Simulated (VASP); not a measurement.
# BN (Qingsongite): structure and properties in VASP, part 5 of 5

How well does SCAN reproduce what experiment finds for BN (Qingsongite)? The cell is relaxed first, and properties follow on it. The start is a cell from a database of measured crystal structures.

VASP 6.6.1, plane waves and PAW; the level of theory is named at each step.

So far, gap on the k-mesh (eV): step 2 (relaxing cell and atoms (SCAN)) 5.08; step 5 (total and projected DOS (SCAN)) 4.97; step 7 (volume scan with SCAN, volume scale 0.94) 5.16; step 8 (volume scan with SCAN, volume scale 0.96) 5.13; step 16 (optical spectrum (SCAN)) 4.97. The relaxed cell has a = 3.606 Å (conventional setting).

**17. Starting orbitals for the hybrid**

Level of this step: SCAN; plane waves and PAW (B, N) (VASP).

A hybrid converges badly from random orbitals, so a cheap semilocal run writes a WAVECAR on the same mesh first.

Input file INCAR:

```
SYSTEM = BN
PREC = Accurate
ENCUT = 520
EDIFF = 1E-05
NELM = 100
ISMEAR = 0
SIGMA = 0.05
LREAL = .FALSE.
ALGO = Normal
METAGGA = SCAN
LASPH = .TRUE.
NBANDS = 10
LORBIT = 11
LWAVE = .TRUE.
LCHARG = .FALSE.
KPAR = 2
```

Input file POSCAR:

```
BN
1.0
    0.0000000000      1.8031657440      1.8031657440
    1.8031657440      0.0000000000      1.8031657440
    1.8031657440      1.8031657440      0.0000000000
B N
1 1
Direct
    0.0000000000      0.0000000000      0.0000000000
    0.2500000000      0.2500000000      0.2500000000
```

Input file KPOINTS:

```
Automatic mesh
0
Gamma
7 7 7
0 0 0
```

PAW data sets: B and N (PBE family, release 64).

Started as:

```bash
$ mpirun -np 2 vasp_std
```

Output:

```text
[... set-up lines as in an earlier step ...]
 entering main loop
       N       E                     dE             d eps       ncg     rms          rms(c)
DAV:   1     0.684815888112E+01    0.68482E+01   -0.55749E+03   408   0.836E+02
DAV:   2    -0.224958931227E+02   -0.29344E+02   -0.28666E+02   498   0.176E+02
DAV:   3    -0.230069887127E+02   -0.51110E+00   -0.51002E+00   468   0.210E+01
DAV:   4    -0.230076164425E+02   -0.62773E-03   -0.62771E-03   446   0.801E-01
DAV:   5    -0.230076170840E+02   -0.64152E-06   -0.64149E-06   446   0.264E-02    0.663E+00
DAV:   6    -0.194600315746E+02    0.35476E+01   -0.21220E+00   400   0.955E+00    0.361E+00
DAV:   7    -0.195240733523E+02   -0.64042E-01   -0.32855E-01   406   0.486E+00    0.195E+00
DAV:   8    -0.195426109149E+02   -0.18538E-01   -0.67284E-02   426   0.200E+00    0.211E-01
DAV:   9    -0.195419604515E+02    0.65046E-03   -0.73085E-03   458   0.634E-01    0.111E-01
DAV:  10    -0.195420598390E+02   -0.99387E-04   -0.45040E-04   454   0.205E-01    0.388E-02
DAV:  11    -0.195420427746E+02    0.17064E-04   -0.72201E-05   424   0.627E-02    0.851E-03
DAV:  12    -0.195420426426E+02    0.13205E-06   -0.16167E-06   220   0.142E-02
   1 F= -.19542043E+02 E0= -.19542043E+02  d E =-.414397E-26
 writing wavefunctions
```

Elapsed: 4.6 s, on 2 MPI ranks of Intel Xeon 6975P-C (Granite Rapids), shared host; peak memory 0.22 GiB.

From OUTCAR (step 17):

```text
   k-points           NKPTS =     20   k-points in BZ     NKDIM =     20   number of bands    NBANDS=     10

   NELECT =       8.0000    total number of electrons

 E-fermi :   7.6551

 k-point     1 :       0.0000    0.0000    0.0000
  band No.  band energies     occupation
      1     -14.1142      2.00000
      2       7.2930      2.00000
      3       7.2930      2.00000
      4       7.2930      2.00000
      5      16.8150      0.00000
      6      16.8150      0.00000
      7      16.8150      0.00000
      8      18.4440      0.00000
      9      33.5411      0.00000
    ...

  Total        0.0106119      0.0106119      0.0106119     -0.0000000     -0.0000000      0.0000000
  in kB        1.4499900      1.4499900      1.4499900     -0.0000000     -0.0000000      0.0000000
  external PRESSURE =       1.4499900 kB  Pullay stress =       0.0000000 kB

  FREE ENERGIE OF THE ION-ELECTRON SYSTEM (eV)
  ---------------------------------------------------
  free  energy   TOTEN  =       -19.5420426426 eV

  energy  without entropy=      -19.5420426426  energy(sigma->0) =      -19.54204264

[... 7 parts as in an earlier step ...]

[... 10 further parts left out ...]
```

A gap read on the k-mesh alone can miss the band edges.

This step gave:

```yaml
electronic_steps: 12
bands: 10
irreducible_k_points: 20
fermi_energy: 7.655 eV
pressure: 0.1450 GPa
conduction_bottom_at_k: 0.4286, 0.4286, 0
gap_on_the_k_mesh: 5.233 eV
least_direct_gap_on_the_k_mesh: 9.522 eV
```

**18. Band structure (HSE06)**

This step: HSE06; plane waves and PAW (B, N) (VASP 6.6.1).

HSE06 mixes in a quarter of exact exchange at short range, at far higher cost; in semiconductors this cures much of the gap error, while metals seldom gain.

Input file INCAR:

```
SYSTEM = BN
PREC = Accurate
ENCUT = 520
EDIFF = 1E-06
NELM = 100
ISMEAR = 0
SIGMA = 0.05
LREAL = .FALSE.
ALGO = Normal
LHFCALC = .TRUE.
AEXX = 0.25
GGA = PE
HFSCREEN = 0.2
LASPH = .TRUE.
NBANDS = 10
PRECFOCK = Fast
LORBIT = 11
LWAVE = .FALSE.
LCHARG = .FALSE.
KPAR = 2
```

POSCAR is that of step 17.

KPOINTS is that of step 17.

Input file KPOINTS_OPT:

```
Line mode
6
Line-mode
Reciprocal
  0.00000000   0.00000000   0.00000000 GAMMA
  0.50000000   0.00000000   0.50000000 X

  0.50000000   0.00000000   0.50000000 X
  0.50000000   0.25000000   0.75000000 W

  0.50000000   0.25000000   0.75000000 W
  0.37500000   0.37500000   0.75000000 K

  0.37500000   0.37500000   0.75000000 K
  0.00000000   0.00000000   0.00000000 GAMMA

  0.00000000   0.00000000   0.00000000 GAMMA
  0.50000000   0.50000000   0.50000000 L

  0.50000000   0.50000000   0.50000000 L
  0.62500000   0.25000000   0.62500000 U

  0.62500000   0.25000000   0.62500000 U
  0.50000000   0.25000000   0.75000000 W

  0.50000000   0.25000000   0.75000000 W
  0.50000000   0.50000000   0.50000000 L

  0.50000000   0.50000000   0.50000000 L
  0.37500000   0.37500000   0.75000000 K

  0.62500000   0.25000000   0.62500000 U
  0.50000000   0.00000000   0.50000000 X
```

The WAVECAR or CHGCAR of an earlier step is read.

Started as:

```bash
$ mpirun -np 2 vasp_std
```

Output:

```text
[banner, memory and clock lines left out]
running    2 mpi-ranks, on    1 nodes
 distrk:  each k-point on    1 cores,    2 groups
 distr:  one band on    1 cores,    1 groups

 POSCAR found type information on POSCAR B N
 POSCAR found :  2 types and       2 ions
 LDA part: xc-table for (Slater+PW92), standard interpolation
 found WAVECAR, reading the header
 POSCAR, INCAR and KPOINTS ok, starting setup
 FFT: planning ... GRIDC
 FFT: planning ... GRID_SOFT
 FFT: planning ... GRID
 reading WAVECAR
 the WAVECAR file was read successfully
 initial charge from wavefunction
 entering main loop
       N       E                     dE             d eps       ncg     rms          rms(c)
DAV:   1    -0.203645942778E+02   -0.20365E+02   -0.15636E-01   402   0.411E+00    0.340E-01
DAV:   2    -0.203627260108E+02    0.18683E-02   -0.48612E-03   440   0.652E-01    0.147E-01
DAV:   3    -0.203625020751E+02    0.22394E-03   -0.27264E-03   458   0.341E-01    0.408E-02
DAV:   4    -0.203625672626E+02   -0.65188E-04   -0.15279E-04   436   0.994E-02    0.330E-02
DAV:   5    -0.203625529581E+02    0.14305E-04   -0.18286E-05   436   0.305E-02    0.177E-02
DAV:   6    -0.203625512871E+02    0.16710E-05   -0.10597E-05   472   0.204E-02    0.973E-03
DAV:   7    -0.203625510405E+02    0.24655E-06   -0.76716E-07   224   0.679E-03
   1 F= -.20362551E+02 E0= -.20362551E+02  d E =-.148444E-15
 Start KPOINTS_OPT (optional k-point list driver)
k-point batch [1-20\60]
       N       E                     dE             ncg
DAV:   1     0.210429190162E+03   -0.72340E+04      440
DAV:   2    -0.349654020225E+03   -0.56008E+03      468
DAV:   3    -0.364423646115E+03   -0.14770E+02      476
DAV:   4    -0.364521850445E+03   -0.98204E-01      462
DAV:   5    -0.364522190453E+03   -0.34001E-03      462
DAV:   6    -0.364522190964E+03   -0.51117E-06      434
[...]
k-point batch [41-60\60]
       N       E                     dE             ncg
DAV:   1     0.130370873270E+03   -0.82258E+04      432
DAV:   2    -0.394584007575E+03   -0.52495E+03      448
DAV:   3    -0.408164190431E+03   -0.13580E+02      466
DAV:   4    -0.408257732283E+03   -0.93542E-01      464
DAV:   5    -0.408257898507E+03   -0.16622E-03      470
DAV:   6    -0.408257898760E+03   -0.25238E-06      464
```

The job ended after 74 s (2 MPI ranks; peak memory 0.44 GiB; 2.4 min of CPU time).

OUTCAR, selected parts (step 18):

```text
   k-points           NKPTS =     20   k-points in BZ     NKDIM =    343   number of bands    NBANDS=     10

   NELECT =       8.0000    total number of electrons

  exchange ACFDT corr.  =         0.00000000  see jH, gK, PRB 81, 115126

 E-fermi :   6.8858

 k-point     1 :       0.0000    0.0000    0.0000
  band No.  band energies     occupation
      1     -15.5752      2.00000
      2       6.6206      2.00000
      3       6.6206      2.00000
      4       6.6206      2.00000
      5      17.2335      0.00000
      6      17.2335      0.00000
      7      17.2335      0.00000
      8      18.8979      0.00000
      9      33.5167      0.00000
    ...

 POSITION                                       TOTAL-FORCE (eV/Angst)
 -----------------------------------------------------------------------------------
      0.00000      0.00000      0.00000        -0.000000     -0.000000     -0.000000
      0.90158      0.90158      0.90158         0.000000      0.000000      0.000000
 -----------------------------------------------------------------------------------
    total drift:                                0.000002      0.000002      0.000001

  FREE ENERGIE OF THE ION-ELECTRON SYSTEM (eV)
  ---------------------------------------------------
  free  energy   TOTEN  =       -20.3625510405 eV

  energy  without entropy=      -20.3625510405  energy(sigma->0) =      -20.36255104

[... 7 parts as in an earlier step ...]

[... 9 further parts left out ...]
```

Numbers from this step:

```
electronic steps                  : 7
free energy (TOTEN)               : -20.36 eV
Fermi energy                      : 6.886 eV
least gap on mesh and path        : 5.806 eV
least direct gap on mesh and path : 10.61 eV
conduction bottom at k            : 0.5, 0, 0.5
```

Electronic bands along the path, in eV, zero at the valence-band top; v1 is the highest filled band, c1 the lowest empty one:

```
    point      v3     v2     v1     c1     c2     c3     c4
        Γ    0.00   0.00   0.00  10.61  10.61  10.61  12.28
        X   -9.82  -5.35  -5.35   5.81  10.80  20.60  20.60
        W   -8.38  -7.60  -7.04  11.29  15.48  16.35  16.99
        K   -8.96  -8.33  -4.45   8.41  14.80  18.26  19.19
        Γ    0.00   0.00   0.00  10.61  10.61  10.61  12.28
        L  -11.71  -2.12  -2.12  11.97  12.58  12.58  17.47
        U   -8.96  -8.33  -4.45   8.41  14.80  18.26  19.19
        W   -8.38  -7.60  -7.04  11.29  15.48  16.35  16.99
        L  -11.71  -2.12  -2.12  11.97  12.58  12.58  17.47
        K   -8.96  -8.33  -4.45   8.41  14.80  18.26  19.19
jump to U   -8.96  -8.33  -4.45   8.41  14.80  18.26  19.19
        X   -9.82  -5.35  -5.35   5.81  10.80  20.60  20.60
```

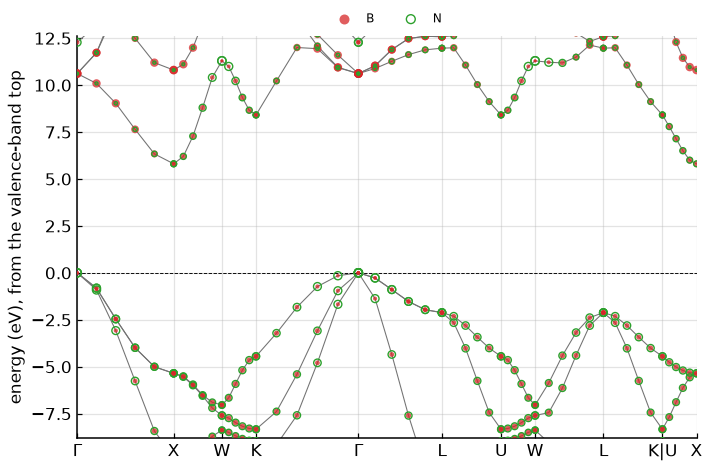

Electronic bands along the path; dots are coloured as in the legend, and their area grows with the weight.

The gap moves by +0.84 eV against SCAN, which ran on another mesh.

The path shows an indirect gap of 5.81 eV (valence top at Γ, conduction bottom at X). The least direct gap is 10.61 eV.

**19. Bands along the symmetry lines (TB-mBJ)**

This step: TB-mBJ; plane waves and PAW (B, N) (VASP 6.6.1).

Levels along the symmetry lines show where the bands peak and cross; KPOINTS_OPT computes them in the converged potential. TB-mBJ is a local potential fitted to gaps: it costs far less than a hybrid but gives no energy.

Input file INCAR:

```
SYSTEM = BN
PREC = Accurate
ENCUT = 520
EDIFF = 1E-06
NELM = 150
ISMEAR = 0
SIGMA = 0.05
LREAL = .FALSE.
ALGO = Normal
METAGGA = MBJ
LASPH = .TRUE.
NBANDS = 16
LORBIT = 11
LWAVE = .FALSE.
LCHARG = .FALSE.
KPAR = 2
```

POSCAR is that of step 18.

Input file KPOINTS:

```
Automatic mesh
0
Gamma
11 11 11
0 0 0
```

KPOINTS_OPT: that of step 18 with these lines changed.

```diff
@@ -1,3 +1,3 @@
 Line mode
-6
+16
 Line-mode
```

Started as:

```bash
$ mpirun -np 2 vasp_std
```

Output:

```text
[... set-up lines as in an earlier step ...]
 entering main loop
       N       E                     dE             d eps       ncg     rms          rms(c)
DAV:   1     0.287947843870E+02    0.28795E+02   -0.45802E+03  1832   0.504E+02
DAV:   2    -0.259718737817E+01   -0.31392E+02   -0.30511E+02  2368   0.139E+02
DAV:   3    -0.304375660045E+01   -0.44657E+00   -0.44641E+00  1984   0.136E+01
DAV:   4    -0.304403629996E+01   -0.27970E-03   -0.27970E-03  2400   0.386E-01
DAV:   5    -0.304403647265E+01   -0.17269E-06   -0.17269E-06  2016   0.902E-03    0.753E+00
DAV:   6    -0.221726362400E+01    0.82677E+00   -0.12401E+01  2184   0.187E+01    0.636E+00
DAV:   7    -0.229216418335E+01   -0.74901E-01   -0.41049E+00  2000   0.853E+00    0.417E+00
DAV:   8    -0.907377079655E+00    0.13848E+01   -0.27100E+00  1944   0.700E+00    0.184E+00
DAV:   9    -0.813238818050E+00    0.94138E-01   -0.20671E+00  2032   0.629E+00    0.579E-01
DAV:  10    -0.644109824518E+00    0.16913E+00   -0.43538E-01  1968   0.265E+00    0.670E-01
DAV:  11    -0.553900439009E+00    0.90209E-01   -0.15486E-01  2016   0.156E+00    0.233E-01
DAV:  12    -0.566847593507E+00   -0.12947E-01   -0.33740E-02  2032   0.765E-01    0.169E-01
DAV:  13    -0.545465761447E+00    0.21382E-01   -0.99811E-03  2048   0.434E-01    0.309E-01
DAV:  14    -0.521101802444E+00    0.24364E-01   -0.55188E-03  1976   0.309E-01    0.151E-01
DAV:  15    -0.514948048456E+00    0.61538E-02   -0.20125E-03  1976   0.180E-01    0.186E-01
DAV:  16    -0.500161879881E+00    0.14786E-01   -0.75379E-04  2032   0.129E-01    0.108E-01
DAV:  17    -0.495895119951E+00    0.42668E-02   -0.36941E-04  2072   0.839E-02    0.123E-01
DAV:  18    -0.483375506784E+00    0.12520E-01   -0.21748E-04  2152   0.713E-02    0.749E-02
DAV:  19    -0.474112722854E+00    0.92628E-02   -0.11095E-04  2048   0.574E-02    0.615E-02
DAV:  20    -0.465578457914E+00    0.85343E-02   -0.46027E-05  2328   0.410E-02    0.350E-02
DAV:  21    -0.460650722076E+00    0.49277E-02   -0.24969E-05  2104   0.281E-02    0.282E-02
DAV:  22    -0.455161051129E+00    0.54897E-02   -0.14769E-05  2304   0.231E-02    0.132E-02
DAV:  23    -0.451852346776E+00    0.33087E-02   -0.83832E-06  2104   0.167E-02    0.852E-03
DAV:  24    -0.450263535500E+00    0.15888E-02   -0.14641E-06  1712   0.824E-03    0.462E-03
DAV:  25    -0.449696542495E+00    0.56699E-03   -0.51449E-07   968   0.380E-03    0.434E-03
DAV:  26    -0.448290549170E+00    0.14060E-02   -0.93048E-07   952   0.546E-03    0.744E-04
DAV:  27    -0.447603374185E+00    0.68717E-03   -0.62409E-07  1312   0.454E-03    0.496E-04
DAV:  28    -0.447484016470E+00    0.11936E-03   -0.45466E-08   920   0.146E-03    0.648E-04
DAV:  29    -0.447458028461E+00    0.25988E-04   -0.18592E-09   920   0.313E-04    0.705E-04
DAV:  30    -0.447592703018E+00   -0.13467E-03   -0.83255E-09   920   0.530E-04    0.370E-04
DAV:  31    -0.447715038288E+00   -0.12234E-03   -0.92876E-09   920   0.606E-04    0.142E-04
DAV:  32    -0.447772336015E+00   -0.57298E-04   -0.24060E-09   920   0.318E-04    0.107E-04
DAV:  33    -0.447721713673E+00    0.50622E-04   -0.18509E-09   920   0.246E-04    0.101E-04
DAV:  34    -0.447721051883E+00    0.66179E-06   -0.11762E-09   904   0.163E-04
   1 F= -.44772105E+00 E0= -.44772105E+00  d E =-.243123E-32
 Start KPOINTS_OPT (optional k-point list driver)
k-point batch [1-56\160]
       N       E                     dE             ncg
DAV:   1     0.145791723047E+04   -0.20613E+05     1816
DAV:   2    -0.329211270349E+03   -0.17871E+04     2360
DAV:   3    -0.354364991420E+03   -0.25154E+02     2144
DAV:   4    -0.354381455107E+03   -0.16464E-01     2272
DAV:   5    -0.354381466266E+03   -0.11159E-04     2216
DAV:   6    -0.354381466277E+03   -0.11105E-07     1768
[...]
k-point batch [113-160\160]
       N       E                     dE             ncg
DAV:   1     0.473067045156E+04   -0.19559E+05     1544
DAV:   2     0.323160532631E+04   -0.14991E+04     2072
DAV:   3     0.321196194859E+04   -0.19643E+02     1824
DAV:   4     0.321194918109E+04   -0.12768E-01     2064
DAV:   5     0.321194917229E+04   -0.88027E-05     1832
DAV:   6     0.321194917228E+04   -0.82464E-08     1656
```

Elapsed: 12 s, on 2 MPI ranks; peak memory 0.26 GiB.

Parts of OUTCAR (step 19):

```text
   NELECT =       8.0000    total number of electrons

 E-fermi :   7.7576

 k-point     1 :       0.0000    0.0000    0.0000
  band No.  band energies     occupation
      1     -13.3479      2.00000
      2       7.3531      2.00000
      3       7.3531      2.00000
      4       7.3531      2.00000
      5      17.6843      0.00000
      6      17.6843      0.00000
      7      17.6843      0.00000
      8      18.9500      0.00000
      9      33.9558      0.00000
    ...

  Total       -5.6348391     -5.6348391     -5.6348391      0.0000000      0.0000000     -0.0000000
  in kB     -769.9369476   -769.9369476   -769.9369476      0.0000000      0.0000000     -0.0000000
  external PRESSURE =    -769.9369476 kB  Pullay stress =       0.0000000 kB

 POSITION                                       TOTAL-FORCE (eV/Angst)
 -----------------------------------------------------------------------------------
      0.00000      0.00000      0.00000         0.000000      0.000000      0.000000
      0.90158      0.90158      0.90158        -0.000000     -0.000000     -0.000000
 -----------------------------------------------------------------------------------
    total drift:                               -0.000000     -0.000000     -0.000000

  FREE ENERGIE OF THE ION-ELECTRON SYSTEM (eV)
  ---------------------------------------------------
  free  energy   TOTEN  =        -0.4477210519 eV

  energy  without entropy=       -0.4477210519  energy(sigma->0) =       -0.44772105

[... 8 parts as in an earlier step ...]

[... 9 further parts left out ...]
```

This functional is a potential without an energy, so its energies, forces and stress mean nothing and are not read.

This step gave:

```yaml
electronic_steps: 34
bands: 16
irreducible_k_points: 56
fermi_energy: 7.758 eV
least_gap_on_mesh_and_path: 5.801 eV
least_direct_gap_on_mesh_and_path: 10.33 eV
```

Electronic bands along the path, in eV, zero at the valence-band top; v1 is the highest filled band, c1 the lowest empty one:

```
    point      v3     v2     v1     c1     c2     c3     c4
        Γ    0.00   0.00   0.00  10.33  10.33  10.33  11.60
        X   -8.84  -4.71  -4.71   5.80  10.20  20.37  20.37
        W   -7.60  -6.67  -6.10  10.94  15.07  15.90  16.02
        K   -8.08  -7.28  -3.90   8.20  14.09  17.88  18.91
        Γ    0.00   0.00   0.00  10.33  10.33  10.33  11.60
        L  -10.39  -1.85  -1.85  11.15  12.18  12.18  17.37
        U   -8.08  -7.28  -3.90   8.20  14.09  17.88  18.91
        W   -7.60  -6.67  -6.10  10.94  15.07  15.90  16.02
        L  -10.39  -1.85  -1.85  11.15  12.18  12.18  17.37
        K   -8.08  -7.28  -3.90   8.20  14.09  17.88  18.91
jump to U   -8.08  -7.28  -3.90   8.20  14.09  17.88  18.91
        X   -8.84  -4.71  -4.71   5.80  10.20  20.37  20.37
```

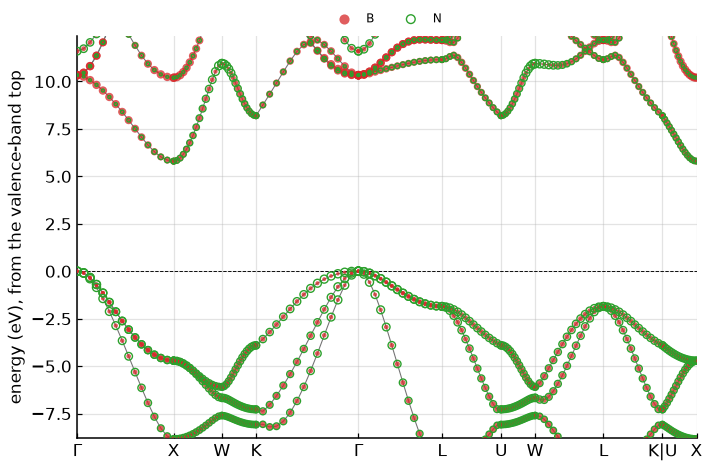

Electronic bands along the path; dots are coloured as in the legend, and their area grows with the weight.

The gap moves by +0.83 eV against SCAN.

**20. Results**

```yaml
relaxed_volume: 5.863 Å³/atom
relaxed_conventional_cell_a_b_c: 3.606, 3.606, 3.606 Å
space_group_after_relaxing_within_0p02_a: F-43m (No. 216)
band_gap: 4.97 eV, indirect (least direct gap of that run 9.52 eV)
gap_among_the_points_of_the_dos_mesh_alone_an_upper_bound: 4.97 eV
highest_zone_centre_mode: 1042 cm⁻¹
bulk_modulus_from_the_fit: 394 GPa
volume_from_the_fit: 5.87 Å³/atom
strongest_peak_of_eps_2_mean_over_directions: 12.7 eV
eps_1_at_zero_frequency_no_local_fields_mean: 4.41
band_gap_hse06: 5.81 eV, indirect (least direct gap of that run 10.6 eV)
band_gap_tb_mbj: 5.80 eV, indirect (least direct gap of that run 10.3 eV)
```

In words: With SCAN, BN (Qingsongite) relaxes to 5.863 Å³/atom in space group F-43m (held by the symmetry of the run), has an indirect gap of 4.97 eV (5.81 eV with HSE06) and has a bulk modulus of 394 GPa. Against the listed cell the volume lies -0.7 %. Band structure (SCAN): The path shows an indirect gap of 4.97 eV (valence top at Γ, conduction bottom at X). The least direct gap is 9.52 eV. Zone-centre phonons (SCAN): The highest mode in this list at Γ, 1042.0 cm⁻¹, has its largest share on B (56 % of the kinetic energy). Band structure (HSE06): The path shows an indirect gap of 5.81 eV (valence top at Γ, conduction bottom at X). The least direct gap is 10.61 eV. Bands along the symmetry lines (TB-mBJ): The path shows an indirect gap of 5.80 eV (valence top at Γ, conduction bottom at X). The least direct gap is 10.33 eV. The other levels ran on the cell relaxed with SCAN, and without spin-orbit coupling unless named. Semilocal functionals usually underestimate gaps. Modes at Γ alone can't show that the crystal is stable at other wave vectors, and the LO-TO splitting is not included. No search among competing phases was made, and a listed structure need not be the one stable at ambient conditions. All values are for a static lattice at zero temperature.

Calculation against experiment:

```
                             quantity  measured            SCAN  Birch-Murnaghan fit, SCAN
               lattice constant a (Å)    3.6152  3.606 (-0.2 %)                          -
                   bulk modulus (GPa)       395               -               394 (-0.4 %)
Raman mode, TO phonon at Gamma (cm⁻¹)      1056   1042 (-1.3 %)                          -
```

Measured values from arxiv:cond-mat/0702656 (2007) and arxiv:1812.11146 (2018).

**Verdict.** The lattice constant a is off by -0.2 %: good agreement. The bulk modulus is off by -0.4 %: good agreement. The Raman mode is off by -1.3 %: good agreement. The grades are ours: good and fair within 0.7 and 1.5 % for the lattice constant a, 5 and 12 % for the bulk modulus and 3 and 7 % for the Raman mode. For lattice constants, bulk modulus and Raman mode the calculation has a static lattice, without zero-point motion or thermal expansion (measured at up to 295 K).

[Lines on the potential files, build, host, timing and source positions are cut from VASP's logs without a mark.]

[Logs are printed without paths, hosts, clocks, repeated set-up lines and the standing remarks that a program may print on its own settings, such as how far it seeks lower states.]

[Hosts, paths, dates, database ids (printed as entryN), source tags and the programs' standing remarks are cut or masked in the printed files.]

[A measured line is paired with the nearest computed mode of its activity, which favours agreement.]

[In band tables of VASP the shares of atoms and orbitals are scaled to a sum of 1 inside the atoms' spheres.]
